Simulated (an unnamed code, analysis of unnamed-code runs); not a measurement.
## Migration in CsAuF4 (Immm): H transfer from F to F, charge +1

How high is the barrier when H changes place in CsAuF4 (Immm)? The case: H transfer from F to F, charge +1, in a cell of 48 host atoms with 1 H put in.

Main program and level: unnamed code; plane-wave PAW DFT, LDA; relaxation of all atoms of a defect supercell at fixed charge in a uniform background.

## Step 1: The starting structure

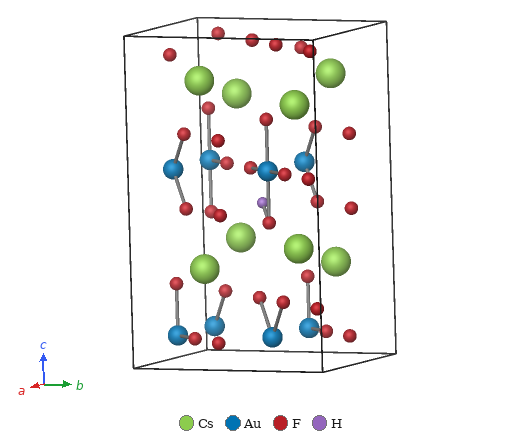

The cell as given, slightly off an axis (caesium green, gold blue, fluorine red, hydrogen purple).

The cell holds 49 atoms: 8 Cs, 8 Au, 32 F and 1 H. Its edges and angles: a = 8.246 Å, b = 8.246 Å, c = 12.315 Å, α = 90.0°, β = 90.0°, γ = 77.1°. It derives from CsAuF4 (space group Immm). Nearest the centre at fractional (0.427, 0.427, 0.423): H49 at 0.38 Å, Au12 at 1.33 Å, F17 at 1.35 Å, F24 at 1.35 Å, F39 at 2.78 Å, F38 at 2.78 Å, Cs5 at 2.86 Å, F36 at 3.00 Å. The cell carries charge +1.

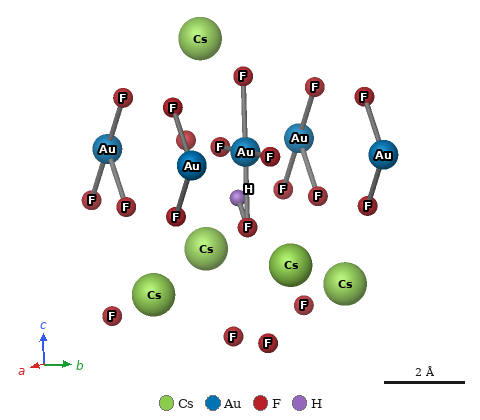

The atoms within 5 Å of the centre.

The cell's shortest repeat is 8.2 Å.

## Step 2: Relaxation of the start point, charge +1

The ends come first: from an unrelaxed start the top is counted from too high an energy, and the barrier comes out too low. Small random displacements break the symmetry of the ideal sites, so that the defect can distort if it gains by it. The charge of +1 is set by the electron count, and a uniform background keeps the cell neutral.

qp1.start/input.yaml reads:

```yaml
crystal:
  lattice:
    - [5.13939237, 6.44830511, 0.0]
    - [-5.13939237, 6.44830511, 0.0]
    - [0.0, 0.0, 12.31535296]
  atoms:
    - { symbol: Cs, position: [0.25, 0.25, 0.71665769] }
    - { symbol: Cs, position: [0.25, 0.75, 0.21665769] }
    - { symbol: Cs, position: [0.75, 0.25, 0.21665769] }
    - { symbol: Cs, position: [0.75, 0.75, 0.71665769] }
    - { symbol: Cs, position: [0.25, 0.25, 0.28334231] }
    - { symbol: Cs, position: [0.25, 0.75, 0.78334231] }
    - { symbol: Cs, position: [0.75, 0.25, 0.78334231] }
    - { symbol: Cs, position: [0.75, 0.75, 0.28334231] }
    - { symbol: Au, position: [0.0, 0.0, 0.5] }
    - { symbol: Au, position: [0.0, 0.5, 0.0] }
    - { symbol: Au, position: [0.5, 0.0, 0.0] }
    - { symbol: Au, position: [0.5, 0.5, 0.5] }
    - { symbol: Au, position: [0.0, 0.0, 0.0] }
    - { symbol: Au, position: [0.0, 0.5, 0.5] }
    - { symbol: Au, position: [0.5, 0.0, 0.5] }
    - { symbol: Au, position: [0.5, 0.5, 0.0] }
    - { symbol: F, position: [0.35190817, 0.35190817, 0.5] }
    - { symbol: F, position: [0.35190817, 0.85190817, 0.0] }
    - { symbol: F, position: [0.85190817, 0.35190817, 0.0] }
    - { symbol: F, position: [0.85190817, 0.85190817, 0.5] }
    - { symbol: F, position: [0.0, 0.0, 0.34432237] }
    - { symbol: F, position: [0.0, 0.5, 0.84432237] }
    - { symbol: F, position: [0.5, 0.0, 0.84432237] }
    - { symbol: F, position: [0.5, 0.5, 0.34432237] }
    - { symbol: F, position: [0.39729251, 0.39729251, 0.88746941] }
    - { symbol: F, position: [0.39729251, 0.89729251, 0.38746941] }
    - { symbol: F, position: [0.89729251, 0.39729251, 0.38746941] }
    - { symbol: F, position: [0.89729251, 0.89729251, 0.88746941] }
    - { symbol: F, position: [0.39729251, 0.39729251, 0.11253059] }
    - { symbol: F, position: [0.39729251, 0.89729251, 0.61253059] }
    - { symbol: F, position: [0.89729251, 0.39729251, 0.61253059] }
    - { symbol: F, position: [0.89729251, 0.89729251, 0.11253059] }
    - { symbol: F, position: [0.14809183, 0.14809183, 0.5] }
    - { symbol: F, position: [0.14809183, 0.64809183, 0.0] }
    - { symbol: F, position: [0.64809183, 0.14809183, 0.0] }
    - { symbol: F, position: [0.64809183, 0.64809183, 0.5] }
    - { symbol: F, position: [0.10270749, 0.10270749, 0.88746941] }
    - { symbol: F, position: [0.10270749, 0.60270749, 0.38746941] }
    - { symbol: F, position: [0.60270749, 0.10270749, 0.38746941] }
    - { symbol: F, position: [0.60270749, 0.60270749, 0.88746941] }
    - { symbol: F, position: [0.0, 0.0, 0.65567763] }
    - { symbol: F, position: [0.0, 0.5, 0.15567763] }
    - { symbol: F, position: [0.5, 0.0, 0.15567763] }
    - { symbol: F, position: [0.5, 0.5, 0.65567763] }
    - { symbol: F, position: [0.10270749, 0.10270749, 0.11253059] }
    - { symbol: F, position: [0.10270749, 0.60270749, 0.61253059] }
    - { symbol: F, position: [0.60270749, 0.10270749, 0.61253059] }
    - { symbol: F, position: [0.60270749, 0.60270749, 0.11253059] }
    - { symbol: H, position: [0.44788, 0.44788, 0.4015] }
total_charge: 1
basis:
  ecutwfc: 420
  xc_grid: 2
hamiltonian:
  xc: lda
kpoints:
  mp_grid: { grid: [1, 1, 1] }
scf:
  occupations: { method: fixed }
  max_iter: 150
output:
  forces: true
relax:
  f_tol: 0.02
  max_steps: 70
  random_displacement: { amplitude: 0.03, seed: 9504 }
```

Started as:

```sh
> dft run input.yaml --threads 4 --pin off --max-ram 7536MiB --backend cpu --events-out ev --progress --plain --runs-dir out
```

Numbers of over 12 decimals in the logs are rounded to 6 here.

The program printed:

```text
[... repeated set-up lines and file paths are left out, and long positions are rounded to six places ...]
The last accepted step is kept in <dir> (removed where the run ends without a failure and the disk answers)
Engine: dft, x86_64-unknown-linux-gnu
Pseudopotentials: kind: paw
Pseudopotential: Cs, paw, valence charge 9, recommended cutoff 420 eV (normal), Cs.paw
Pseudopotential: Au, paw, valence charge 19, recommended cutoff 420 eV (normal), Au.paw
Pseudopotential: F, paw, valence charge 7, recommended cutoff 420 eV (normal), F.paw
Pseudopotential: H, paw, valence charge 1, recommended cutoff 420 eV (normal), H.paw
Functional definition: SPW92
  exchange = slater_x
  correlation = pw_c
Crystal: 49 atoms, lattice volume = 816.271 Å³
Basis set: ecut = 420 eV, 15981 PW (Γ), exchange–correlation on 120×120×180 points (8 copies of the dense FFT grid, shifted against one another)
Bands: 273, of which v1, the nominal top of the filled ones, is band 224 counted from 1 (223 counted from 0)
Symmetry: 1 space group operations
k-points: 1
Non-local potential: Cs, projectors of the file, l = 0: 3, l = 1: 2, l = 2: 2, l = 3: 2
Non-local potential: Au, projectors of the file, l = 0: 3, l = 1: 2, l = 2: 2, l = 3: 1
Non-local potential: F, projectors of the file, l = 0: 2, l = 1: 2, l = 2: 1
Non-local potential: H, projectors of the file, l = 0: 2, l = 1: 1
PAW form: soft (Blöchl's): semilocal exchange-correlation on the pseudo side does not see the compensation charge
PAW frozen core: Cs, regenerated for the run's functional, and the local potential with it (the file was generated under x = pbe(κ = 0.804, μ = 0.219515), c = pbe(β = 0.066725))
PAW frozen core: Au, regenerated for the run's functional, and the local potential with it (the file was generated under x = pbe(κ = 0.804, μ = 0.219515), c = pbe(β = 0.066725))
PAW frozen core: F, regenerated for the run's functional, and the local potential with it (the file was generated under x = pbe(κ = 0.804, μ = 0.219515), c = pbe(β = 0.066725))
PAW one-centre angular grid: Cs, 194 points (default); XC on 64 Gauss nodes
PAW one-centre angular grid: Au, 590 points (default); XC on 64 Gauss nodes
PAW one-centre angular grid: F, 110 points (default); XC on 64 Gauss nodes
PAW one-centre angular grid: H, 110 points (default); XC on 64 Gauss nodes
Initial density: superposition of atomic densities (neutral atoms scaled as one to the charged cell's electrons: chi_scale 0, normalization atom), corrected by the library's trained network
Initial wavefunctions: pseudopotential atomic-orbital guess
Functional: x = slater, c = lda
SCF iter   1: F=—  HF=-172372.853491 eV  |F-HF|=—  |Δ(HF+E_count)|=         —  Δρ=1.64e-2  dr2=2.10e0  ethr=1.77e-3  ⟨swp⟩=5.0  Hψ=910  notcnv=0  defer=46
preconditioner: auto → Resta (q_TF=auto, 2.469 Å⁻¹)  ε∞=4.1  [insulator: Δε(μ)=1.355 eV  Ē_g=14.432 eV  n_scr=200 (ndim 8)  ℏωp=25.5 eV  f_vac=0.085  ε∞_Penn≈4.1]
SCF iter   2: F=—  HF=-172372.342886 eV  |F-HF|=—  |Δ(HF+E_count)|=   5.11e-1  Δρ=6.41e-3  dr2=3.02e-1  ethr=4.70e-4  ⟨swp⟩=3.0  Hψ=499  notcnv=0  defer=41
SCF iter   3: F=—  HF=-172372.274684 eV  |F-HF|=—  |Δ(HF+E_count)|=   6.82e-2  Δρ=2.81e-3  dr2=1.00e-1  ethr=6.75e-5  ⟨swp⟩=3.0  Hψ=426  notcnv=0  defer=47
SCF iter   4: F=—  HF=-172372.244363 eV  |F-HF|=—  |Δ(HF+E_count)|=   3.03e-2  Δρ=1.63e-3  dr2=2.43e-2  ethr=2.24e-5  ⟨swp⟩=3.0  Hψ=526  notcnv=0  defer=46
SCF iter   5: F=—  HF=-172372.238120 eV  |F-HF|=—  |Δ(HF+E_count)|=   6.24e-3  Δρ=7.34e-4  dr2=3.85e-3  ethr=5.43e-6  ⟨swp⟩=3.0  Hψ=428  notcnv=0  defer=47
SCF iter   6: F=—  HF=-172372.239335 eV  |F-HF|=—  |Δ(HF+E_count)|=   1.22e-3  Δρ=2.17e-4  dr2=8.31e-4  ethr=8.60e-7  ⟨swp⟩=3.0  Hψ=426  notcnv=0  defer=43
SCF iter   7: F=—  HF=-172372.239229 eV  |F-HF|=—  |Δ(HF+E_count)|=   1.07e-4  Δρ=2.22e-4  dr2=5.03e-4  ethr=1.86e-7  ⟨swp⟩=2.0  Hψ=438  notcnv=0  defer=42
SCF iter   8: F=—  HF=-172372.239167 eV  |F-HF|=—  |Δ(HF+E_count)|=   6.21e-5  Δρ=5.44e-5  dr2=4.66e-5  ethr=1.12e-7  ⟨swp⟩=2.0  Hψ=423  notcnv=0  defer=43
SCF iter   9: F=—  HF=-172372.239161 eV  |F-HF|=—  |Δ(HF+E_count)|=   5.07e-6  Δρ=3.48e-5  dr2=1.25e-5  ethr=1.04e-8  ⟨swp⟩=2.0  Hψ=425  notcnv=0  defer=43
SCF iter  10: F=-172372.239158 eV  HF=-172372.239160 eV  |F-HF|=1.91e-6  |Δ(HF+E_count)|=   1.48e-6  Δρ=1.58e-5  dr2=2.72e-6  ethr=2.23e-9  ⟨swp⟩=4.0  Hψ=800  notcnv=0
SCF 1 converged in 10 iterations: F = -172372.239158 eV  dr2 = 2.72e-6
  greatest PAW one-centre occupation: 1.003 electrons in one spin orbital (limit 2), on the Au atom at site 15 (counted from 0), in its partial waves of l = 0
relax step   1: F+E_penalty+E_count = -172372.23915808 eV  Δ(F+E_penalty+E_count) = +0.000e0 eV  max|allowed force component| = 1.008e1 eV/Å  Δτ_max = 0.0000 Å  (10 SCF iters, dr2 threshold 1.00e-5 eV, accepted)
[... the SCF cycles and remarks between the steps are left out from here to the last step ...]
relax step   2: F+E_penalty+E_count = -172373.91772460 eV  Δ(F+E_penalty+E_count) = -1.679e0 eV  max|allowed force component| = 3.337e0 eV/Å  Δτ_max = 0.1997 Å  (8 SCF iters, dr2 threshold 1.00e-4 eV, accepted)
relax step   3: F+E_penalty+E_count = -172374.71349863 eV  Δ(F+E_penalty+E_count) = -7.958e-1 eV  max|allowed force component| = 1.684e0 eV/Å  Δτ_max = 0.1914 Å  (6 SCF iters, dr2 threshold 1.00e-4 eV, accepted)
relax step   4: F+E_penalty+E_count = -172375.12528878 eV  Δ(F+E_penalty+E_count) = -4.118e-1 eV  max|allowed force component| = 1.202e0 eV/Å  Δτ_max = 0.1948 Å  (6 SCF iters, dr2 threshold 1.00e-4 eV, accepted)
relax step   5: F+E_penalty+E_count = -172375.25617223 eV  Δ(F+E_penalty+E_count) = -1.309e-1 eV  max|allowed force component| = 3.249e-1 eV/Å  Δτ_max = 0.2000 Å  (6 SCF iters, dr2 threshold 1.00e-4 eV, accepted)
relax step   6: F+E_penalty+E_count = -172375.28146361 eV  Δ(F+E_penalty+E_count) = -2.529e-2 eV  max|allowed force component| = 2.059e-1 eV/Å  Δτ_max = 0.0672 Å  (7 SCF iters, dr2 threshold 7.71e-6 eV, accepted)
relax step   7: F+E_penalty+E_count = -172375.29464166 eV  Δ(F+E_penalty+E_count) = -1.318e-2 eV  max|allowed force component| = 2.320e-1 eV/Å  Δτ_max = 0.1005 Å  (8 SCF iters, dr2 threshold 3.10e-6 eV, accepted)
relax step   8: F+E_penalty+E_count = -172375.28847670 eV  Δ(F+E_penalty+E_count) = +6.165e-3 eV  max|allowed force component| = 3.653e-1 eV/Å  Δτ_max = 0.0823 Å  (6 SCF iters, dr2 threshold 2.16e-5 eV, rejected (line search))
relax step   9: F+E_penalty+E_count = -172375.30357575 eV  Δ(F+E_penalty+E_count) = -8.934e-3 eV  max|allowed force component| = 1.057e-1 eV/Å  Δτ_max = 0.0401 Å  (9 SCF iters, accepted)
relax step  10: F+E_penalty+E_count = -172375.31180639 eV  Δ(F+E_penalty+E_count) = -8.231e-3 eV  max|allowed force component| = 1.739e-1 eV/Å  Δτ_max = 0.0681 Å  (7 SCF iters, dr2 threshold 2.32e-6 eV, accepted)
relax step  11: F+E_penalty+E_count = -172375.09197703 eV  Δ(F+E_penalty+E_count) = +2.198e-1 eV  max|allowed force component| = 3.811e0 eV/Å  Δτ_max = 0.1425 Å  (8 SCF iters, dr2 threshold 6.27e-6 eV, rejected (line search))
relax step  12: F+E_penalty+E_count = -172375.31577513 eV  Δ(F+E_penalty+E_count) = -3.969e-3 eV  max|allowed force component| = 6.807e-2 eV/Å  Δτ_max = 0.0713 Å  (10 SCF iters, accepted)
relax step  13: F+E_penalty+E_count = -172375.31693565 eV  Δ(F+E_penalty+E_count) = -1.161e-3 eV  max|allowed force component| = 4.720e-2 eV/Å  Δτ_max = 0.0263 Å  (7 SCF iters, dr2 threshold 7.10e-7 eV, accepted)
relax step  14: F+E_penalty+E_count = -172375.31732550 eV  Δ(F+E_penalty+E_count) = -3.898e-4 eV  max|allowed force component| = 4.723e-2 eV/Å  Δτ_max = 0.0204 Å  (7 SCF iters, accepted)
relax step  15: F+E_penalty+E_count = -172375.31768432 eV  Δ(F+E_penalty+E_count) = -3.588e-4 eV  max|allowed force component| = 1.981e-2 eV/Å  Δτ_max = 0.0247 Å  (7 SCF iters, dr2 threshold 1.07e-6 eV, accepted)
iter 1 solved again at ethr=1.64e-11 eV; its pass at ethr=3.10e-3 eV (dr2=7.33e-8 eV) is discarded
SCF iter   1: F=—  HF=-172375.317684 eV  |F-HF|=—  |Δ(HF+E_count)|=         —  Δρ=2.95e-6  dr2=7.31e-8  ethr=1.64e-11  ⟨swp⟩=1.0  Hψ=606  notcnv=0  defer=41
SCF iter   2: F=-172375.317684 eV  HF=-172375.317684 eV  |F-HF|=1.23e-8  |Δ(HF+E_count)|=   7.60e-9  Δρ=1.46e-6  dr2=3.01e-8  ethr=1.63e-11  ⟨swp⟩=4.0  Hψ=708  notcnv=0
SCF 16 converged in 2 iterations: F = -172375.317684 eV  dr2 = 3.01e-8
relax step  16: F+E_penalty+E_count = -172375.31768433 eV  Δ(F+E_penalty+E_count) = -1.505e-8 eV  max|allowed force component| = 1.984e-2 eV/Å  Δτ_max = 0.0000 Å  (2 SCF iters, accepted)
SCF converged after 2 iterations
Free energy (F): -172375.317684 eV
Harris-Foulkes:  -172375.317684 eV  (|F-HF|=1.23e-8)
Internal energy: -172375.317684 eV  (E = F + TS)
E sigma→0 (E₀):  -172375.317684 eV
Fermi energy:    4.740900 eV
--- Per-component energies (eV) ---
  E_band       = -5060.314815
  E_kinetic    = 12497.020292
  E_local      = -50514.296821  (includes V_loc(G=0)·N_el)
  E_nonlocal   = 3334.095096
  E_hartree    = 20635.057652
  E_xc         = -5673.741495
  E_vxc        = -6420.096582  (∫ρ·V_xc dr)
  E_paw        = -120584.771745  (= ΣΔE_a)
  E_vpaw       = -5227.224895  (= ΣTr[D̂ρ^β])
  E_aug_tail   = 0.069284  (compensation charges beyond the density's cutoff)
  E_ewald      = -32078.720192
  E_core_change = 9.970246  (= ΣΔE_core)
  E_smearing   = -0.000000  (= −TS)
  E_closure    = -0.000000  (closes the sum)
  E_deformation_potential = 13.891303  (in the stress; not in F)
  Σ components = -172375.317684   (vs F -172375.317684, Δ=0.00e0)
--- Forces (eV/Å), atoms counted from 1 ---
  atom   1  Cs    -0.00119607    -0.00088969    -0.00116804
  atom   2  Cs     0.00189586     0.00062349    -0.00019354
  [... 2 atoms left out ...]
  atom   5  Cs    -0.00354611     0.00954565     0.00984572
  [... 6 atoms left out ...]
  atom  12  Au    -0.00553735    -0.01984296    -0.01760178
  [... 1 atom left out ...]
  atom  14  Au     0.00052338     0.00045570     0.00063819
  [... 2 atoms left out ...]
  atom  17  F      0.00079865     0.00039131    -0.00121751
  [... 6 atoms left out ...]
  atom  24  F      0.00124244    -0.00005905    -0.00060065
  [... 11 atoms left out ...]
  atom  36  F      0.00066295     0.00808317    -0.00205577
  [... 1 atom left out ...]
  atom  38  F      0.00084287    -0.00105181     0.00025687
  atom  39  F     -0.00327484    -0.00202598     0.00054138
  [... 4 atoms left out ...]
  atom  44  F      0.00122130     0.00190419     0.00535334
  [... 4 atoms left out ...]
  atom  49  H     -0.00071570     0.00893674     0.00767663
  max |Σ_I F_I| component: 3.19e-5 eV/Å
--- Relaxed structure (16 steps of the walk, 14 accepted, 0 SCFs on fresh bases) ---
  F+E_penalty+E_count = -172375.31768433 eV   max|allowed force component| = 1.984e-2 eV/Å
  atoms:
    - { symbol: Cs, position: [0.246229, 0.245786, 0.722351] }
    - { symbol: Cs, position: [0.247739, 0.751384, 0.211150] }
    [... 2 atoms left out ...]
    - { symbol: Cs, position: [0.233471, 0.233145, 0.269384] }
    [... 6 atoms left out ...]
    - { symbol: Au, position: [0.520522, 0.518482, 0.514238] }
    [... 1 atom left out ...]
    - { symbol: Au, position: [0.003373, 0.495332, 0.498184] }
    [... 2 atoms left out ...]
    - { symbol: F, position: [0.358451, 0.373743, 0.491434] }
    [... 6 atoms left out ...]
    - { symbol: F, position: [0.479408, 0.487096, 0.358052] }
    [... 11 atoms left out ...]
    - { symbol: F, position: [0.673451, 0.656308, 0.507675] }
    [... 1 atom left out ...]
    - { symbol: F, position: [0.117615, 0.579972, 0.382556] }
    - { symbol: F, position: [0.571258, 0.125075, 0.382158] }
    [... 4 atoms left out ...]
    - { symbol: F, position: [0.532500, 0.526269, 0.667347] }
    [... 4 atoms left out ...]
    - { symbol: H, position: [0.385516, 0.404792, 0.407273] }
```

The job ended after 53 s (4 threads of Intel Xeon Platinum 8488C (Sapphire Rapids), shared host; peak memory 0.95 GiB; 3.1 min of CPU time).

Step by step:

| step | energy less that of the first step (eV) | largest force component (eV/Å) |
| --- | --- | --- |
| 1 | 0.0000 | 10.0819 |
| 2 | -1.6786 | 3.3371 |
| 3 | -2.4743 | 1.6842 |
| 4 | -2.8861 | 1.2022 |
| 5 | -3.0170 | 0.3249 |
| 6 | -3.0423 | 0.2059 |
| 7 | -3.0555 | 0.2320 |
| 8 | -3.0493 | 0.3653 |
| 9 | -3.0644 | 0.1057 |
| 10 | -3.0726 | 0.1739 |
| 11 | -2.8528 | 3.8106 |
| 12 | -3.0766 | 0.0681 |
| 13 | -3.0778 | 0.0472 |
| 14 | -3.0782 | 0.0472 |
| 15 | -3.0785 | 0.0198 |
| 16 | -3.0785 | 0.0198 |

Relaxation steps 8, 11 were tried and not accepted.

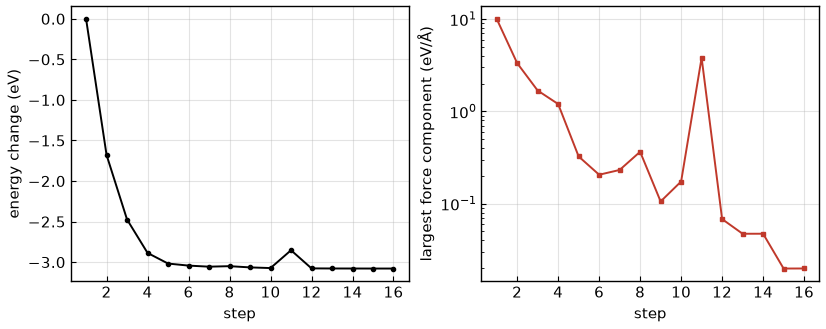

Energy and largest force along the relaxation.

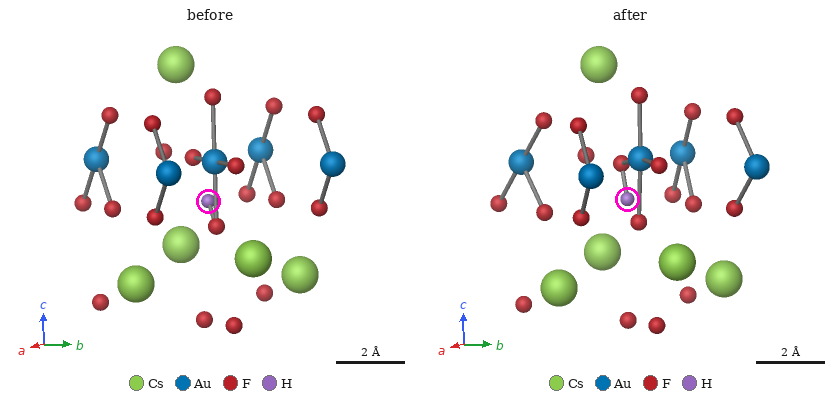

Before and after: the atoms that start within 5 Å of the centre. H49, which moves most, is ringed if it is among them.

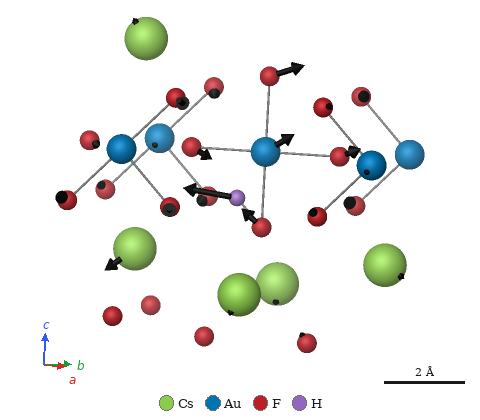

Displacements in the relaxation from the typed sites near the centre, exaggerated, the mean shift taken out; the longest in the cell stands for 0.69 Å.

The atoms that moved most (Å, from the sites as typed, ahead of the random displacement, the mean shift of all atoms taken out):

| atom | dx | dy | dz | length |
| --- | --- | --- | --- | --- |
| H49 | -0.102 | -0.680 | 0.071 | 0.691 |
| F44 | 0.029 | 0.379 | 0.144 | 0.406 |
| F47 | -0.291 | 0.065 | -0.100 | 0.314 |
| Au12 | 0.007 | 0.252 | 0.175 | 0.307 |
| F39 | -0.280 | -0.059 | -0.065 | 0.293 |
| F24 | -0.043 | -0.216 | 0.169 | 0.278 |
| Cs5 | -0.001 | -0.215 | -0.172 | 0.275 |
| F36 | 0.085 | 0.217 | 0.095 | 0.251 |

Neighbours of H49 at the end:

| atom | distance (Å) |
| --- | --- |
| F17 | 1.102 |
| F24 | 1.289 |
| Au12 | 2.078 |
| F38 | 2.374 |
| F39 | 2.487 |
| Cs5 | 2.693 |
| Au14 | 3.270 |
| F33 | 3.299 |

Among the atoms that came to bonding distance: F17–H49 1.10 Å (from 1.73).

Read from the output:

```yaml
free_energy: -172375.3177 eV
r_m_s_move_of_the_farther_half_of_the_atoms: 0.05841 Å
largest_move_from_the_ideal_geometry_of_this_structure_a_common_shift_of_the_far_atoms_taken_out: 0.6956 Å
```

The relaxation gained 3.079 eV and ended with a largest force component of 0.020 eV/Å.

(Part 1 of 2 ends here.)

[Logs are printed without paths, hosts, clocks, repeated set-up lines and the standing remarks that a program may print on its own settings, such as how far it seeks lower states.]

[Hosts, paths, dates, database ids (printed as entryN), source tags and the programs' standing remarks are cut or masked in the printed files.]
